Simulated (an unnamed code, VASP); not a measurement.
## NiTe2 in two plane-wave programs

Aim: how closely do two programs agree when they are given the same cell, functional and k mesh? The cell comes out of the VASP series on this material, whose earlier steps may have relaxed, scaled or displaced it; both programs get it as it stands.

Method: plane waves, with VASP 6.6.1 beside it; relaxation of cell and atoms at LDA, DFT+U, in the unnamed code.

### 1. Starting point

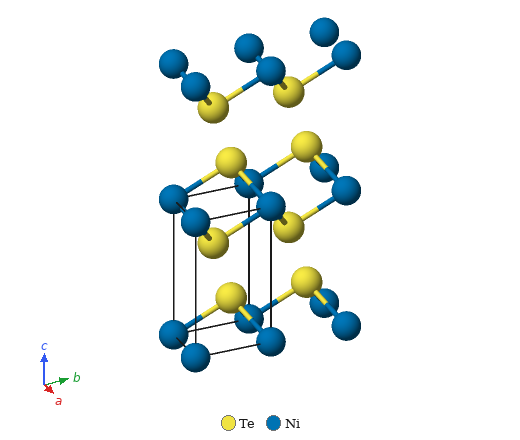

The starting structure, seen slightly off an axis (tellurium yellow, nickel blue). 1×2×2 cells are drawn. Bonds to atoms that aren't drawn are left out. Some periodic images of atoms are drawn too.

As a file:

```cif
data_structure
_symmetry_space_group_name_H-M 'P 1'
_symmetry_Int_Tables_number 1
_cell_length_a 3.7444
_cell_length_b 3.7444
_cell_length_c 5.0988
_cell_angle_alpha 90.000
_cell_angle_beta 90.000
_cell_angle_gamma 120.000
_cell_volume 61.91
loop_
_atom_site_label
_atom_site_type_symbol
_atom_site_fract_x
_atom_site_fract_y
_atom_site_fract_z
_atom_site_occupancy
Te1 Te 0.66667 0.33333 0.74963 1
Te2 Te 0.33333 0.66667 0.25037 1
Ni3 Ni 0.00000 0.00000 0.00000 1
```

### 2. VASP: relaxation of cell and atoms, LDA, DFT+U

The relaxed volume is the usual yardstick between codes: its relative difference is about their pressure difference at one cell divided by the bulk modulus.

Lines of VASP's logs that name or quote its potential files are left out.

Input file INCAR:

```
SYSTEM = NiTe2
PREC = Accurate
ENCUT = 450
EDIFF = 1E-07
NELM = 100
ISMEAR = 0
SIGMA = 0.05
LREAL = .FALSE.
ALGO = Normal
GGA = CA
NBANDS = 19
ISPIN = 2
MAGMOM = 0 0 1
LDAU = .TRUE.
LDAUTYPE = 2
LDAUL = -1 2
LDAUU = 0 6.2
LDAUJ = 0 0
LDAUPRINT = 1
LASPH = .TRUE.
LMAXMIX = 4
LORBIT = 11
LWAVE = .FALSE.
LCHARG = .FALSE.
KPAR = 4
IBRION = 2
NSW = 50
ISIF = 3
EDIFFG = -0.002
```

Input file POSCAR:

```
NiTe2
1.0
    3.7444309669      0.0000000000      0.0000000000
   -1.8722154835      3.2427723400      0.0000000000
    0.0000000000      0.0000000000      5.0987802191
Te Ni
2 1
Direct
    0.6666666667      0.3333333333      0.7496337393
    0.3333333333      0.6666666667      0.2503662607
    0.0000000000      0.0000000000      0.0000000000
```

Input file KPOINTS:

```
Automatic mesh
0
Gamma
10 10 6
0 0 0
```

PAW data sets: Te and Ni (LDA family, release 64).

Run with:

```console
> mpirun -np 4 vasp_std
```

Numbers of over 12 decimals in the logs are rounded to 6 here.

The program printed:

```text
[banner, memory and clock lines left out]
running    4 mpi-ranks, on    1 nodes
 distrk:  each k-point on    1 cores,    4 groups
 distr:  one band on    1 cores,    1 groups

 POSCAR found type information on POSCAR TeNi
 POSCAR found :  2 types and       3 ions
 LDA part: xc-table for (Slater(with rela. corr.)+CA(PZ))
 , standard interpolation
 POSCAR, INCAR and KPOINTS ok, starting setup
 FFT: planning ... GRIDC
 FFT: planning ... GRID_SOFT
 FFT: planning ... GRID
 WAVECAR not read
 entering main loop
       N       E                     dE             d eps       ncg     rms          rms(c)
DAV:   1     0.113729665844E+03    0.11373E+03   -0.81644E+03  5504   0.953E+02
DAV:   2    -0.330498022462E+01   -0.11703E+03   -0.11240E+03  5767   0.221E+02
DAV:   3    -0.114438859458E+02   -0.81389E+01   -0.80116E+01  6546   0.687E+01
DAV:   4    -0.116067097522E+02   -0.16282E+00   -0.16263E+00  6607   0.918E+00
DAV:   5    -0.116107935374E+02   -0.40838E-02   -0.40836E-02  6540   0.153E+00    0.136E+01
DAV:   6    -0.116077922159E+02    0.30013E-02   -0.12343E+00  6166   0.177E+01    0.757E+00
DAV:   7    -0.119076692181E+02   -0.29988E+00   -0.25003E+00  7006   0.353E+01    0.708E+00
DAV:   8    -0.115313598549E+02    0.37631E+00   -0.17902E+00  6016   0.256E+01    0.211E+00
DAV:   9    -0.115470262873E+02   -0.15666E-01   -0.78211E-02  7072   0.377E+00    0.777E-01
DAV:  10    -0.115482949856E+02   -0.12687E-02   -0.73596E-03  7485   0.912E-01    0.426E-01
DAV:  11    -0.115486748829E+02   -0.37990E-03   -0.21953E-03  7196   0.608E-01    0.141E-01
DAV:  12    -0.115487262320E+02   -0.51349E-04   -0.53105E-04  7542   0.326E-01    0.725E-02
DAV:  13    -0.115487489962E+02   -0.22764E-04   -0.66510E-05  7061   0.883E-02    0.287E-02
DAV:  14    -0.115487580121E+02   -0.90159E-05   -0.98662E-06  8111   0.378E-02    0.161E-02
DAV:  15    -0.115487643267E+02   -0.63146E-05   -0.73368E-06  7589   0.509E-02    0.715E-03
DAV:  16    -0.115487646036E+02   -0.27689E-06   -0.14240E-06  6220   0.114E-02    0.388E-03
DAV:  17    -0.115487646696E+02   -0.65924E-07   -0.11849E-07  3382   0.645E-03
   1 F= -.11548765E+02 E0= -.11548146E+02  d E =-.115488E+02  mag=     0.0000
[... from here on, the cycles between the ionic steps are left out ...]
   2 F= -.11548760E+02 E0= -.11548141E+02  d E =0.444362E-05  mag=     0.0000
   3 F= -.11548775E+02 E0= -.11548156E+02  d E =-.106490E-04  mag=    -0.0000
   4 F= -.11548775E+02 E0= -.11548156E+02  d E =-.106393E-04  mag=    -0.0000
   5 F= -.11548775E+02 E0= -.11548156E+02  d E =-.107631E-04  mag=     0.0000
   6 F= -.11548775E+02 E0= -.11548156E+02  d E =-.107582E-04  mag=    -0.0000
   7 F= -.11548775E+02 E0= -.11548156E+02  d E =-.107404E-04  mag=     0.0000
   8 F= -.11548777E+02 E0= -.11548160E+02  d E =-.146346E-05  mag=    -0.0000
 ZBRENT: can't locate minimum, use default step
 trial-energy change:   -0.000001  1 .order   -0.000002   -0.000002   -0.000002
 step:   3.5472(harm= 11.5064)  dis= 0.00066  next Energy=   -11.548786 (dE=-0.110E-04)
 bond charge predicted
       N       E                     dE             d eps       ncg     rms          rms(c)
DAV:   1    -0.115487907527E+02   -0.13798E-04   -0.45229E-04  6202   0.215E-01    0.341E-02
DAV:   2    -0.115488181402E+02   -0.27388E-04   -0.35046E-04  6336   0.369E-01    0.552E-02
DAV:   3    -0.115487791850E+02    0.38955E-04   -0.16445E-04  6170   0.261E-01    0.809E-03
DAV:   4    -0.115487784428E+02    0.74218E-06   -0.57072E-06  5978   0.193E-02    0.426E-03
DAV:   5    -0.115487784224E+02    0.20466E-07   -0.32371E-07  5538   0.699E-03
   9 F= -.11548778E+02 E0= -.11548167E+02  d E =-.301238E-05  mag=     0.0000
 curvature:  -2.52 expect dE=-0.201E-05 dE for cont linesearch -0.208E-07
 trial: gam= 0.47901 g(F)=  0.240E-06 g(S)=  0.560E-06 ort =-0.126E-06 (trialstep = 0.142E+01)
 search vector abs. value=  0.112E-05
 reached required accuracy - stopping structural energy minimisation
```

Hardware: 4 MPI ranks of AMD EPYC 7R43 (Zen 3), shared host.

OUTCAR, selected parts (step 2):

```text
ion  position               nearest neighbor table
   1  0.667  0.333  0.750-   3 2.51   3 2.51   3 2.51   2 3.34   2 3.34   2 3.34   2 3.35   2 3.35
                             2 3.35
   2  0.333  0.667  0.250-   3 2.51   3 2.51   3 2.51   1 3.34   1 3.34   1 3.34   1 3.35   1 3.35
                             1 3.35
   3  0.000  0.000  0.000-   1 2.51   2 2.51   2 2.51   1 2.51   1 2.51   2 2.51

  LATTYP: Found a hexagonal cell.
 ALAT       =     3.7444309669
 C/A-ratio  =     1.3616969479

 Subroutine GETGRP returns: Found 12 space group operations
 (whereof 12 operations were pure point group operations)

The static configuration has the point symmetry D_3d.

 Found     72 irreducible k-points:

   k-points           NKPTS =     72   k-points in BZ     NKDIM =     72   number of bands    NBANDS=     19

   dimension x,y,z NGX =    28 NGY =   28 NGZ =   36
   dimension x,y,z NGXF=    56 NGYF=   56 NGZF=   72

   ENCUT  =  450.0 eV  33.07 Ry    5.75 a.u.   6.48  6.48  8.82*2*pi/ulx,y,z

   NELECT =      22.0000    total number of electrons

 k-points in reciprocal lattice and weights: Automatic mesh
   0.00000000  0.00000000  0.00000000       0.002
   0.10000000  0.00000000  0.00000000       0.010
   0.20000000  0.00000000  0.00000000       0.010
   0.30000000  0.00000000  0.00000000       0.010
   0.40000000  0.00000000  0.00000000       0.010
   0.50000000  0.00000000  0.00000000       0.005
   0.10000000  0.10000000  0.00000000       0.010
   0.20000000  0.10000000  0.00000000       0.020
   0.30000000  0.10000000  0.00000000       0.020
[...]
0.40000000  0.20000000  0.50000000       0.010
   0.30000000  0.30000000  0.50000000       0.010

atom =   3  type =  2  l = 2

 onsite density matrix

spin component  1

  0.8931  0.0000  0.0000  0.0642 -0.0000
  0.0000  0.8486 -0.0000 -0.0000  0.0642
  0.0000 -0.0000  0.9337  0.0000 -0.0000
  0.0642 -0.0000  0.0000  0.8486 -0.0000
 -0.0000  0.0642 -0.0000 -0.0000  0.8931

spin component  2

 occupancies and eigenvectors

  o =  0.8028  v =  0.0000  0.0000  0.0000  0.0000  0.0000 -0.2153  0.7564 -0.0000  0.3024 -0.5385      0.0000  0.0000  0.0000  0.0000  0.0000  0.0000  0.0000  0.0000  0.0000  0.0000
  o =  0.8028  v =  0.0000  0.0000  0.0000  0.0000  0.0000  0.5385  0.3024 -0.0000 -0.7564 -0.2153      0.0000  0.0000  0.0000  0.0000  0.0000  0.0000  0.0000  0.0000  0.0000  0.0000
  o =  0.8028  v = -0.2153  0.7564 -0.0000  0.3024 -0.5385  0.0000  0.0000  0.0000  0.0000  0.0000      0.0000  0.0000  0.0000  0.0000  0.0000  0.0000  0.0000  0.0000  0.0000  0.0000
  o =  0.8028  v =  0.5385  0.3024 -0.0000 -0.7564 -0.2153  0.0000  0.0000  0.0000  0.0000  0.0000      0.0000  0.0000  0.0000  0.0000  0.0000  0.0000  0.0000  0.0000  0.0000  0.0000
  o =  0.9337  v =  0.0000 -0.0000 -1.0000  0.0000 -0.0000  0.0000  0.0000  0.0000  0.0000  0.0000      0.0000  0.0000  0.0000  0.0000  0.0000  0.0000  0.0000  0.0000  0.0000  0.0000
  o =  0.9337  v =  0.0000  0.0000  0.0000  0.0000  0.0000  0.0000 -0.0000 -1.0000  0.0000 -0.0000      0.0000  0.0000  0.0000  0.0000  0.0000  0.0000  0.0000  0.0000  0.0000  0.0000
  o =  0.9388  v =  0.0000  0.0000  0.0000  0.0000  0.0000  0.3024  0.5385 -0.0000  0.2153  0.7564      0.0000  0.0000  0.0000  0.0000  0.0000  0.0000  0.0000  0.0000  0.0000  0.0000
  o =  0.9388  v =  0.0000  0.0000  0.0000  0.0000  0.0000  0.7564 -0.2153  0.0000  0.5385 -0.3024      0.0000  0.0000  0.0000  0.0000  0.0000  0.0000  0.0000  0.0000  0.0000  0.0000
  o =  0.9388  v =  0.3024  0.5385 -0.0000  0.2153  0.7564  0.0000  0.0000  0.0000  0.0000  0.0000      0.0000  0.0000  0.0000  0.0000  0.0000  0.0000  0.0000  0.0000  0.0000  0.0000
  o =  0.9388  v =  0.7564 -0.2153  0.0000  0.5385 -0.3024  0.0000  0.0000  0.0000  0.0000  0.0000      0.0000  0.0000  0.0000  0.0000  0.0000  0.0000  0.0000  0.0000  0.0000  0.0000

 average (electrostatic) potential at core
       1 -86.5357       2 -86.5357       3 -80.8584

 E-fermi :   9.2235

 spin component 1
 k-point     1 :       0.0000    0.0000    0.0000
  band No.  band energies     occupation
    ...
      4       4.6832      1.00000
      5       4.6832      1.00000
      6       5.8038      1.00000
      7       5.8038      1.00000
      8       6.3589      1.00000
      9       9.7797      0.00000
     10       9.7797      0.00000
     11      10.1204      0.00000
     12      10.1204      0.00000
     13      12.0148      0.00000
    ...

 k-point     2 :       0.1000    0.0000    0.0000
  band No.  band energies     occupation
    ...
      6       5.7654      1.00000
      7       5.7891      1.00000
      8       6.3303      1.00000
      9       8.5048      1.00000
     10       8.9931      1.00000
     11      10.0262      0.00000
     12      10.7660      0.00000
     13      11.8195      0.00000
     14      13.6582      0.00000
     15      15.2348      0.00000
    ...

 k-point     3 :       0.2000    0.0000    0.0000
  band No.  band energies     occupation
    ...
      7       5.6989      1.00000
      8       6.1981      1.00000
      9       7.0127      1.00000
     10       8.0777      1.00000
     11       9.1583      0.96751
     12      11.2151      0.00000
     13      11.2517      0.00000
     14      13.6136      0.00000
     15      15.9476      0.00000
     16      16.4141      0.00000
    ...

 k-point     4 :       0.3000    0.0000    0.0000
  band No.  band energies     occupation
    ...
      7       5.5572      1.00000
      8       5.9508      1.00000
      9       6.4174      1.00000
     10       7.2583      1.00000
     11       8.1220      1.00000
     12      10.2582      0.00000
     13      11.4461      0.00000
     14      12.9096      0.00000
     15      15.8191      0.00000
     16      16.0784      0.00000
    ...

 k-point     5 :       0.4000    0.0000    0.0000
  band No.  band energies     occupation
    ...
      7       5.5672      1.00000
      8       5.8001      1.00000
      9       6.1673      1.00000
     10       6.5760      1.00000
     11       7.2303      1.00000
     12       9.3473      0.00023
     13      11.4919      0.00000
     14      12.5040      0.00000
     15      15.4500      0.00000
     16      15.5981      0.00000
    ...

 k-point     6 :       0.5000    0.0000    0.0000
  band No.  band energies     occupation
    ...
      8       5.8068      1.00000
      9       5.9235      1.00000
     10       6.1597      1.00000
     11       6.8500      1.00000
     12       8.9736      1.00000
     13      11.4964      0.00000
     14      12.3753      0.00000
     15      15.3390      0.00000
     16      15.4350      0.00000
     17      15.6373      0.00000
    ...

  Total       -0.0013738     -0.0013738     -0.0055714      0.0000000     -0.0000000     -0.0000000
  in kB       -0.0355844     -0.0355844     -0.1443158      0.0000000     -0.0000000     -0.0000000
  external PRESSURE =      -0.0718282 kB  Pullay stress =       0.0000000 kB

  energy-cutoff  :      450.00
  volume of cell :       61.85
      direct lattice vectors                 reciprocal lattice vectors
     3.743741914  0.000000000 -0.000000000     0.267112430  0.154217433  0.000000000
    -1.871870957  3.242175602  0.000000000    -0.000000000  0.308434867 -0.000000000
    -0.000000000  0.000000000  5.095899095     0.000000000 -0.000000000  0.196236225

 POSITION                                       TOTAL-FORCE (eV/Angst)
 -----------------------------------------------------------------------------------
      1.87187      1.08073      3.81944        -0.000000      0.000000      0.001577
     -0.00000      2.16145      1.27646         0.000000     -0.000000     -0.001577
     -0.00000      0.00000      0.00000         0.000000      0.000000      0.000000
 -----------------------------------------------------------------------------------
    total drift:                               -0.000000     -0.000000     -0.000000

  FREE ENERGIE OF THE ION-ELECTRON SYSTEM (eV)
  ---------------------------------------------------
  free  energy   TOTEN  =       -11.5487784224 eV

  energy  without entropy=      -11.5475548923  energy(sigma->0) =      -11.54816666

 reached required accuracy - stopping structural energy minimisation

 total charge
# of ion       s       p       d       tot
------------------------------------------
    1        1.411   1.881   0.078   3.370
    2        1.411   1.881   0.078   3.370
    3        0.447   0.542   8.796   9.785
--------------------------------------------------
tot          3.269   4.304   8.951  16.524

 magnetization (x)
# of ion       s       p       d       tot
------------------------------------------
    1        0.000   0.000  -0.000   0.000
    2        0.000   0.000  -0.000   0.000
    3       -0.000  -0.000   0.000   0.000
--------------------------------------------------
tot         -0.000   0.000   0.000   0.000

[... 1 further part left out ...]
```

CONTCAR:

```
NiTe2
   1.00000000000000
     3.7437419135289023    0.0000000000000106   -0.0000000000000001
    -1.8718709568144327    3.2421756022760899    0.0000000000000001
    -0.0000000000000001    0.0000000000000000    5.0958990949662928
  Te              Ni
     2     1
Direct
     0.6666666667000030    0.3333333332999970    0.7495117784495411
     0.3333333332999970    0.6666666667000030    0.2504882215504589
     0.0000000000000000    0.0000000000000000    0.0000000000000000
```

(Part 1 of 2 ends here.)

[Lines on the potential files, build, host, timing and source positions are cut from VASP's logs without a mark.]

[Logs are printed without paths, hosts, clocks, repeated set-up lines and the standing remarks that a program may print on its own settings, such as how far it seeks lower states.]

[Hosts, paths, dates, database ids (printed as entryN), source tags and the programs' standing remarks are cut or masked in the printed files.]
